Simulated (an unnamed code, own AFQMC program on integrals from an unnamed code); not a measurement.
# ZrB (quartet): AFQMC on the coupled-cluster ladder at distance Zr1–B2 = 1.586 Å, def2-SVP

Aim: compute ZrB (quartet) with auxiliary-field quantum Monte Carlo on the same integrals as coupled cluster, and set the energies side by side.

Method: def2-SVP, frozen cores; program: unnamed code, Gaussian basis, and an in-house AFQMC program on its integrals; all values are calculated.

To be run: PBE (unrestricted); r2SCAN (unrestricted); PBE0 (unrestricted); B3LYP (unrestricted); wB97M-V (unrestricted); B2PLYP (unrestricted); CCSD(T) on UHF; CCSDT(Q) on UHF; Phaseless AFQMC, CISD trial on UHF; Phaseless AFQMC, single-determinant trial on UHF; Free-projection AFQMC, CISD trial on UHF.

3 further runs of the same task are left out: 3 that didn't finish.

**1. The system**

The geometry derives from a PBE0/def2-TZVP stationary point (not a proven minimum). One bond is set to the value named and the two fragments are kept rigid. No spin-orbit coupling is included. Elements past krypton take def2 core potentials.

2 atoms, charge 0, spin multiplicity 4.

Atoms are counted from 1 here; the program's logs count them from 0.

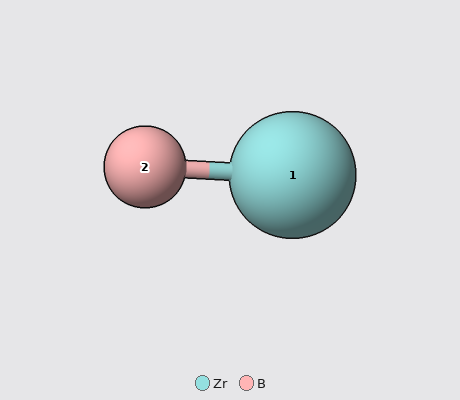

The structure; zirconium light teal, boron pink; atoms are numbered from 1 in the order of the file.

**2. PBE (unrestricted)**

File in.yaml:

```yaml
crystal:
  periodic: [false, false, false]
  atoms:
    - {symbol: Zr, position_ang: [0.000000, 0.000000, 0.000000]}
    - {symbol: B, position_ang: [0.000000, 0.000000, 1.586000]}
basis:
  gaussian: {orbitals: def2-SVP}
magnetization: {spin_polarized: true, initial_magnetization: 3}
hamiltonian: {xc: {name: PBE}}
output: {orbitals: {seedname: orbitals}}
```

Run with:

```console
> dft run in.yaml --threads 1 --pin off --events-out ev --progress --plain --max-ram 1382MiB
```

What it wrote:

```text
Functional definition: PBE
  name "PBE"
  cite "Perdew, Burke & Ernzerhof, Phys. Rev. Lett. 77, 3865 (1996) doi:10.1103/PhysRevLett.77.3865"
  parent pbe
  parameter kappa = 0.804
  parameter beta = 0.06672455060314922
  exchange = pbe_x(kappa = kappa, mu = beta*pi^2/3)
  correlation = pbe_c(beta = beta)
432 factors; their error is unknown
mean field evaluation 1: about -1937.2869 eV, gradient 3.1e1 eV
mean field evaluation 2: about -1888.3323 eV, gradient 7.0e1 eV
mean field evaluation 4: about -1941.5842 eV, gradient 2.2e1 eV
mean field evaluation 8: about -1944.9012 eV, gradient 9.6e-2 eV
mean field evaluation 16: about -1944.8863 eV, gradient 4.2e-5 eV
mean field evaluation 32: about -1944.4499 eV, gradient 6.1e-4 eV
mean field evaluation 64: about -1944.5143 eV, gradient 8.6e-1 eV
mean field evaluation 96: about -1944.7507 eV, gradient 4.5e-1 eV
mean field evaluation 128: about -1944.5908 eV, gradient 2.1e0 eV
mean field -1944.88630080 eV, -71.4732532632 hartree, gradient 9.7e-6 eV, S^2 3.756143; 8 other end points of the search recorded, 0 dependent functions left out
reference -1944.88634020 eV, -71.4732547112 hartree; 10, 7 occupied and 35, 38 virtual orbitals, 432 factors
Total energy: -1944.88634020 eV, -71.4732547112 hartree
```

Wall time 9 s (1 thread of Arm Neoverse V2, shared host).

From the report: ⟨S²⟩ of the determinant 3.756 (pure quartet: 3.75).

**3. r2SCAN (unrestricted)**

Changes to in.yaml since step 2:

```diff
@@ -8,3 +8,2 @@
 magnetization: {spin_polarized: true, initial_magnetization: 3}
-hamiltonian: {xc: {name: PBE}}
-output: {orbitals: {seedname: orbitals}}
+hamiltonian: {xc: {name: r2SCAN}}
```

The command is unchanged.

What it wrote, cut to the lines that bear on the results:

```text
Functional definition: r2SCAN
  name "r2SCAN"
  cite "Furness, Kaplan, Ning, Perdew & Sun, J. Phys. Chem. Lett. 11, 8208 (2020) doi:10.1021/acs.jpclett.0c02405"
  cite "Furness, Kaplan, Ning, Perdew & Sun, J. Phys. Chem. Lett. 11, 9248 (2020) doi:10.1021/acs.jpclett.0c03077"
  parent r2scan
[...]
432 factors; their error is unknown
[...]
mean field -1945.71007683 eV, -71.5035264738 hartree, gradient 4.9e-6 eV, S^2 3.761853; 10 other end points of the search recorded, 0 dependent functions left out
reference -1945.71010074 eV, -71.5035273524 hartree; 10, 7 occupied and 35, 38 virtual orbitals, 432 factors
Total energy: -1945.71010074 eV, -71.5035273524 hartree
```

It took 18 s on 1 thread of Arm Neoverse V2, shared host.

From the report: ⟨S²⟩ of the determinant 3.762 (pure quartet: 3.75).

**4. PBE0 (unrestricted)**

Changes to in.yaml since step 3:

```diff
@@ -8,2 +8,3 @@
 magnetization: {spin_polarized: true, initial_magnetization: 3}
-hamiltonian: {xc: {name: r2SCAN}}
+hamiltonian: {xc: {name: PBE0}}
+output: {orbitals: {seedname: orbitals}}
```

Launched as before.

What it wrote, cut to the lines that bear on the results:

```text
Functional definition: PBE0
  name "PBE0"
  cite "Adamo & Barone, J. Chem. Phys. 110, 6158 (1999) doi:10.1063/1.478522"
  cite "Perdew, Burke & Ernzerhof, Phys. Rev. Lett. 77, 3865 (1996) doi:10.1103/PhysRevLett.77.3865"
  parent pbe
[...]
474 factors; integrals over basis functions are off by at most 1.0e-3 eV
[...]
mean field -1944.36795803 eV, -71.4542045178 hartree, gradient 2.0e-5 eV, S^2 3.758795; 5 other end points of the search recorded, 0 dependent functions left out
reference -1944.36798767 eV, -71.4542056071 hartree; 10, 7 occupied and 35, 38 virtual orbitals, 474 factors
Total energy: -1944.36798767 eV, -71.4542056071 hartree
```

Wall time 3.2 s (1 thread of Arm Neoverse V2, shared host).

From the report: ⟨S²⟩ of the determinant 3.759 (pure quartet: 3.75).

**5. B3LYP (unrestricted)**

Changes to in.yaml since step 4:

```diff
@@ -8,3 +8,2 @@
 magnetization: {spin_polarized: true, initial_magnetization: 3}
-hamiltonian: {xc: {name: PBE0}}
-output: {orbitals: {seedname: orbitals}}
+hamiltonian: {xc: {name: B3LYP}}
```

Same command.

What it wrote, cut to the lines that bear on the results:

```text
Functional definition: B3LYP
  name "B3LYP"
  cite "Stephens, Devlin, Chabalowski & Frisch, J. Phys. Chem. 98, 11623 (1994) doi:10.1021/j100096a001"
  cite "Becke, Phys. Rev. A 38, 3098 (1988) doi:10.1103/PhysRevA.38.3098"
  cite "Lee, Yang & Parr, Phys. Rev. B 37, 785 (1988) doi:10.1103/PhysRevB.37.785"
  cite "Vosko, Wilk & Nusair, Can. J. Phys. 58, 1200 (1980) doi:10.1139/p80-159"
[...]
476 factors; their error is unknown
[...]
mean field -1946.04893009 eV, -71.5159791013 hartree, gradient 1.6e-5 eV, S^2 3.757318; 8 other end points of the search recorded, 0 dependent functions left out
reference -1946.04910471 eV, -71.5159855188 hartree; 10, 7 occupied and 35, 38 virtual orbitals, 476 factors
Total energy: -1946.04910471 eV, -71.5159855188 hartree
```

Run time: 7 s. Hardware: 1 thread of Arm Neoverse V2, shared host.

From the report: ⟨S²⟩ of the determinant 3.757 (pure quartet: 3.75).

**6. wB97M-V (unrestricted)**

Changes to in.yaml since step 5:

```diff
@@ -8,2 +8,3 @@
 magnetization: {spin_polarized: true, initial_magnetization: 3}
-hamiltonian: {xc: {name: B3LYP}}
+hamiltonian: {xc: {name: wB97M-V}}
+output: {orbitals: {seedname: orbitals}}
```

Same command.

What it wrote, cut to the lines that bear on the results:

```text
Functional definition: wB97M-V
  name "wB97M-V"
  cite "Mardirossian & Head-Gordon, J. Chem. Phys. 144, 214110 (2016) doi:10.1063/1.4952647"
  cite "Becke, J. Chem. Phys. 107, 8554 (1997) doi:10.1063/1.475007"
  cite "Vydrov & Van Voorhis, J. Chem. Phys. 133, 244103 (2010) doi:10.1063/1.3521275"
  # Of w^i u^j: cxij and so on, Table III.
[...]
  gx(w, u) = 1 - cx + cx01*u + cx10*w
  gss(w, u) = css00 + css04*u^4 + css10*w + css20*w^2 + css43*w^4*u^3
  gos(w, u) = cos00 + cos10*w + (cos20 + cos21*u)*w^2 + (cos60 + cos61*u)*w^6
[...]
      + integral(e_c_pw_mod_opposite_spin*gos(b97_w_opposite, b97_u_opposite)) + vv10(b, c)
461 factors; their error is unknown
134 factors; integrals over basis functions are off by at most 6.6e-5 eV
[...]
mean field -1942.85907277 eV, -71.3987540072 hartree, gradient 1.3e-5 eV, S^2 3.755823; 4 other end points of the search recorded, 0 dependent functions left out
reference -1942.85911097 eV, -71.3987554108 hartree; 10, 7 occupied and 35, 38 virtual orbitals, 461 factors
Total energy: -1942.85911097 eV, -71.3987554108 hartree
```

Run time: 22 s. Hardware: 1 thread of Arm Neoverse V2, shared host; peak memory 0.26 GiB.

From the report: ⟨S²⟩ of the determinant 3.756 (pure quartet: 3.75).

**7. B2PLYP (unrestricted)**

Changes to in.yaml since step 6:

```diff
@@ -8,3 +8,3 @@
 magnetization: {spin_polarized: true, initial_magnetization: 3}
-hamiltonian: {xc: {name: wB97M-V}}
-output: {orbitals: {seedname: orbitals}}
+hamiltonian: {xc: {name: B2PLYP}}
+correlation: {electrons: outside_noble_gas}
```

The command is unchanged.

What it wrote, cut to the lines that bear on the results:

```text
Functional definition: B2PLYP
  name "B2PLYP"
  cite "Grimme, J. Chem. Phys. 124, 034108 (2006) doi:10.1063/1.2148954"
  cite "Becke, Phys. Rev. A 38, 3098 (1988) doi:10.1103/PhysRevA.38.3098"
  cite "Lee, Yang & Parr, Phys. Rev. B 37, 785 (1988) doi:10.1103/PhysRevB.37.785"
[...]
474 factors; integrals over basis functions are off by at most 1.0e-3 eV
[...]
mean field -1938.96729075 eV, -71.2557336558 hartree, gradient 7.4e-6 eV, S^2 3.761006; 6 other end points of the search recorded, 0 dependent functions left out
5 core orbitals not correlated: weight in the atoms' cores, before any rotation towards them, 0.986 or more for the frozen orbitals, at most 0.007 for the correlated occupied ones
reference -1938.96739992 eV, -71.2557376677 hartree; 5, 2 occupied and 35, 38 virtual orbitals, 474 factors
second order -4.47177083 eV of doubles, -0.00000000 eV of singles
Total energy: -1940.17477804 eV, -71.3001079954 hartree
```

It took 4.7 s on 1 thread of Arm Neoverse V2, shared host.

From the report: ⟨S²⟩ of the determinant 3.761 (pure quartet: 3.75).

**8. CCSD(T) on UHF**

Changes to in.yaml since step 7:

```diff
@@ -8,3 +8,2 @@
 magnetization: {spin_polarized: true, initial_magnetization: 3}
-hamiltonian: {xc: {name: B2PLYP}}
-correlation: {electrons: outside_noble_gas}
+correlation: {method: ccsd_t, electrons: outside_noble_gas, hamiltonian_folder: ham}
```

The command is unchanged.

What it wrote, cut to the lines that bear on the results:

```text
Functional definition: HF
  name "HF"
  cite "Fock, Z. Phys. 61, 126 (1930) doi:10.1007/BF01340294"
  parent pbe
[...]
474 factors; integrals over basis functions are off by at most 1.0e-3 eV
[...]
mean field -1927.69797434 eV, -70.8415939162 hartree, gradient 2.1e-6 eV, S^2 3.768937; 29 other end points of the search recorded, 0 dependent functions left out
determinant -1927.69797434 eV, -70.8415939162 hartree, with singles and doubles -1931.48137549 eV, -70.9806313440 hartree
determinant -1927.20299138 eV, -70.8234036280 hartree, with singles and doubles -1930.94990025 eV, -70.9610999893 hartree
determinant -1926.83357927 eV, -70.8098279835 hartree, with singles and doubles -1930.43847428 eV, -70.9423054315 hartree
determinant -1926.81658777 eV, -70.8092035575 hartree, with singles and doubles -1930.47208794 eV, -70.9435407109 hartree
[...]
determinant -1925.08521075 eV, -70.7455766254 hartree, with singles and doubles -1928.63065862 eV, -70.8758694316 hartree
determinant -1925.02495988 eV, -70.7433624469 hartree, with singles and doubles -1928.62851748 eV, -70.8757907462 hartree
determinant -1927.69797434 eV, -70.8415939162 hartree, with singles and doubles -1931.48420074 eV, -70.9807351703 hartree
determinant -1927.20299138 eV, -70.8234036280 hartree, with singles and doubles -1930.95542688 eV, -70.9613030892 hartree
5 core orbitals not correlated: weight in the atoms' cores, before any rotation towards them, 0.984 or more for the frozen orbitals, at most 0.010 for the correlated occupied ones
reference -1927.69797434 eV, -70.8415939162 hartree; 5, 2 occupied and 35, 38 virtual orbitals, 474 factors
second order -3.27754148 eV of doubles, -0.00000000 eV of singles
cycle   1  -3.78622698 eV  change   -5.8e-7 eV  update   3.6e-6
perturbative correction -0.19602602 eV, -0.0072038235 hartree
Total energy: -1931.68022735 eV, -70.9879390151 hartree
```

Wall time 9.5 s (1 thread of Arm Neoverse V2, shared host).

From the report: ⟨S²⟩ of the determinant 3.769 (pure quartet: 3.75); correlation -3.9823 eV; T1 0.039; largest double amplitude 0.05.

This run also writes the integrals to the folder ham.

[end of part 1 of 2]
